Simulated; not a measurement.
# Si3H5F: Born-Oppenheimer dynamics

Aim: follow Si3H5F for 30 steps with a Nosé-Hoover thermostat (700 K) and see how far bonds stretch and how energy moves between motion and potential.

Computed with an electronic-structure code, Gaussian basis. Level: PBE/6-31G* with D4 dispersion.

## (1) Structure used throughout

An earlier PBE0-D4 in a triple-zeta def2 set relaxation fixed the geometry.

9 atoms, charge 0, spin multiplicity 1.

Atoms are counted from 1 here; the program's logs count them from 0.

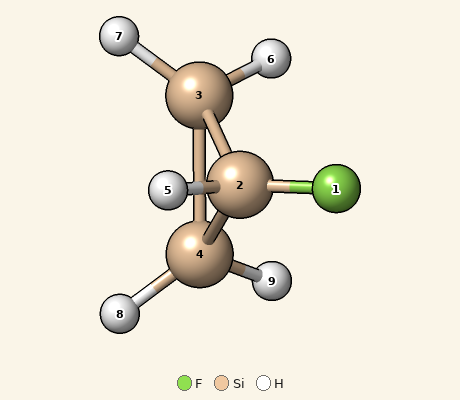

The geometry (fluorine green, silicon light orange, hydrogen white); atoms are numbered from 1 in the order of the file.

## (2) Dynamics

in.yaml reads:

```yaml
crystal:
  periodic: [false, false, false]
  atoms:
    - {symbol: F, position_ang: [-1.903983, 1.116964, -1.529745]}
    - {symbol: Si, position_ang: [-0.657753, 0.193389, -1.133337]}
    - {symbol: Si, position_ang: [1.096467, 0.757732, 0.258447]}
    - {symbol: Si, position_ang: [-0.389565, -0.996040, 0.827593]}
    - {symbol: H, position_ang: [-0.206278, -0.573200, -2.321783]}
    - {symbol: H, position_ang: [0.908759, 1.872799, 1.221031]}
    - {symbol: H, position_ang: [2.508964, 0.616278, -0.177605]}
    - {symbol: H, position_ang: [-0.091137, -2.450742, 0.821146]}
    - {symbol: H, position_ang: [-1.176974, -0.583682, 2.017253]}
basis:
  gaussian: {orbitals: "6-31G*"}
hamiltonian: {xc: {name: PBE}, dispersion: d4}
md: {timestep: 0.5 fs, n_steps: 30, ensemble: nvt_nose_hoover, temperature: 700, initial_velocities: maxwell_boltzmann, seed: 754}
```

The run is started by

```console
$ dft run in.yaml --threads 2 --pin off --events-out ev --progress --plain --max-ram 4352MiB
```

Output, shortened:

```text
Functional definition: PBE
  name "PBE"
  cite "Perdew, Burke & Ernzerhof, Phys. Rev. Lett. 77, 3865 (1996) doi:10.1103/PhysRevLett.77.3865"
  parent pbe
[...]
962 factors; their error is unknown
[...]
mean field -26414.87518736 eV, -970.7287584900 hartree, gradient 1.4e-5 eV, S^2 0.000000; 0 other end points of the search recorded, 0 dependent functions left out
[...]
reference -26414.87522995 eV, -970.7287600550 hartree; 28, 28 occupied and 54, 54 virtual orbitals, 962 factors
md step     0: t =     0.00 fs  T =   700.0 K  F+E_penalty+E_count = -26415.09839344 eV  E_kin = 0.633374 eV  conserved = -26414.46501945 eV  (26 SCF iters)
[...]
md step     7: t =     3.50 fs  T =   489.6 K  F+E_penalty+E_count = -26414.90655828 eV  E_kin = 0.443003 eV  conserved = -26414.46360924 eV  (28 SCF iters, 3 dispersion substeps)
[...]
md step    14: t =     7.00 fs  T =   450.5 K  F+E_penalty+E_count = -26414.87167312 eV  E_kin = 0.407618 eV  conserved = -26414.46443049 eV  (29 SCF iters, 3 dispersion substeps)
[...]
md step    21: t =    10.50 fs  T =   292.1 K  F+E_penalty+E_count = -26414.72715763 eV  E_kin = 0.264305 eV  conserved = -26414.46377996 eV  (30 SCF iters, 3 dispersion substeps)
[...]
md step    28: t =    14.00 fs  T =   366.8 K  F+E_penalty+E_count = -26414.79452583 eV  E_kin = 0.331883 eV  conserved = -26414.46441239 eV  (30 SCF iters, 3 dispersion substeps)
[...]
md step    29: t =    14.50 fs  T =   387.7 K  F+E_penalty+E_count = -26414.81350042 eV  E_kin = 0.350795 eV  conserved = -26414.46466103 eV  (30 SCF iters, 3 dispersion substeps)
[...]
md step    30: t =    15.00 fs  T =   400.1 K  F+E_penalty+E_count = -26414.82465759 eV  E_kin = 0.361993 eV  conserved = -26414.46482146 eV  (27 SCF iters, 3 dispersion substeps)
Total energy: -26414.82470027 eV, -970.7269031235 hartree
Atom 0 at    -1.969787     1.031210    -1.513632 Å, force     0.045850     0.516793    -0.060116 eV/Å
Atom 1 at    -0.613506     0.212339    -1.124225 Å, force    -0.959767     0.413310    -0.051937 eV/Å
Atom 2 at     1.160307     0.792030     0.267055 Å, force    -0.052993    -0.736345    -0.016498 eV/Å
Atom 3 at    -0.449293    -0.975750     0.809859 Å, force     0.206754     0.255706     0.182762 eV/Å
Atom 4 at    -0.291781    -0.550747    -2.358118 Å, force     0.411403    -0.251064    -0.116323 eV/Å
Atom 5 at     1.202091     1.940880     1.220573 Å, force    -0.170152     0.058760     0.061775 eV/Å
Atom 6 at     2.536013     0.373301    -0.137145 Å, force     0.176531     0.093923    -0.092399 eV/Å
Atom 7 at    -0.402454    -2.395753     0.443275 Å, force     0.537668    -0.701766    -0.024245 eV/Å
Atom 8 at    -1.207679    -0.918907     2.088173 Å, force    -0.195295     0.350682     0.116982 eV/Å
Dipole moment:     0.228276    -0.017796     0.067945 e Å
```

Wall time 41 s (2 threads of Arm Neoverse V2, shared host).

## (3) Frames and traces

One row in 2; energies are counted from the first frame:

```
time (fs)  T (K)  potential (meV)  conserved (meV)  Si4–H8 (Å)
      0.0    700              0.0             0.00       1.485
      1.0    654             42.2             0.39       1.517
      2.0    576            113.1             1.05       1.548
      3.0    510            173.7             1.43       1.573
      4.0    479            201.4             1.27       1.588
      5.0    475            204.2             0.85       1.593
      6.0    472            206.9             0.58       1.587
      7.0    450            226.7             0.59       1.570
      8.0    409            264.8             0.76       1.545
      9.0    357            311.6             0.95       1.515
     10.0    310            354.9             1.14       1.483
     11.0    281            381.9             1.33       1.456
     12.0    282            381.0             1.38       1.439
     13.0    316            349.8             1.13       1.435
     14.0    367            303.9             0.61       1.445
     15.0    400            273.7             0.20       1.467
```

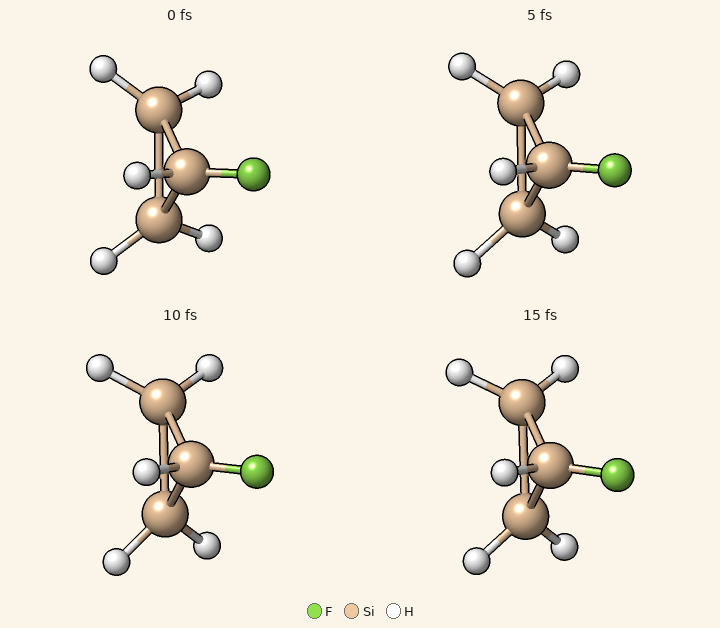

Four frames; sticks are those of the first frame.

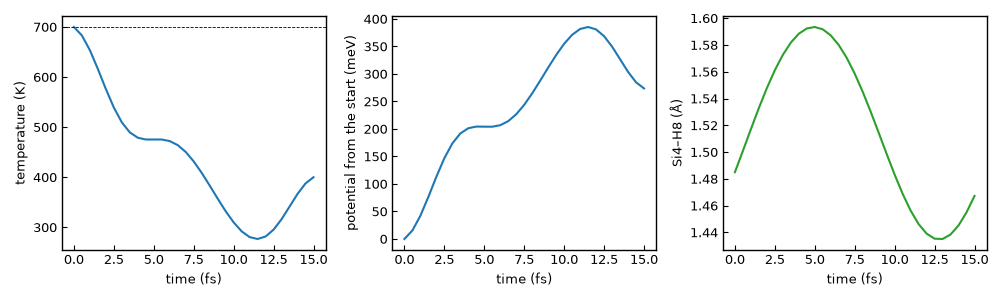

Temperature (the set value dashed), potential energy and the bond that swings most.

Positions (Å) and forces (eV/Å) at 15.0 fs:

```xyz
9

F    -1.970    1.031   -1.514    0.046    0.517   -0.060
Si   -0.614    0.212   -1.124   -0.960    0.413   -0.052
Si    1.160    0.792    0.267   -0.053   -0.736   -0.016
Si   -0.449   -0.976    0.810    0.207    0.256    0.183
H    -0.292   -0.551   -2.358    0.411   -0.251   -0.116
H     1.202    1.941    1.221   -0.170    0.059    0.062
H     2.536    0.373   -0.137    0.177    0.094   -0.092
H    -0.402   -2.396    0.443    0.538   -0.702   -0.024
H    -1.208   -0.919    2.088   -0.195    0.351    0.117
```

## (4) What came out

```
                              quantity                          value
                                length             30 steps of 0.5 fs
     temperature, first and last frame                     700, 400 K
              temperature, second half  mean 341 K, from 277 to 432 K
                swing of the potential                        385 meV
largest change of the conserved energy                       1.43 meV
                       range of Si4–H8               1.435 to 1.593 Å
```

**Reading.** From 700 K at the start the temperature swings between 277 and 700 K: with 9 atoms it has no steady value yet; starting near a minimum, about half of the kinetic energy flows into the potential. The conserved energy moves by 1.43 meV, 0.4 % of the potential's swing, so the step is short enough for this stretch. Si4–H8 swings most, by 0.16 Å; no bond breaks. A run of 15 fs gives no averages.
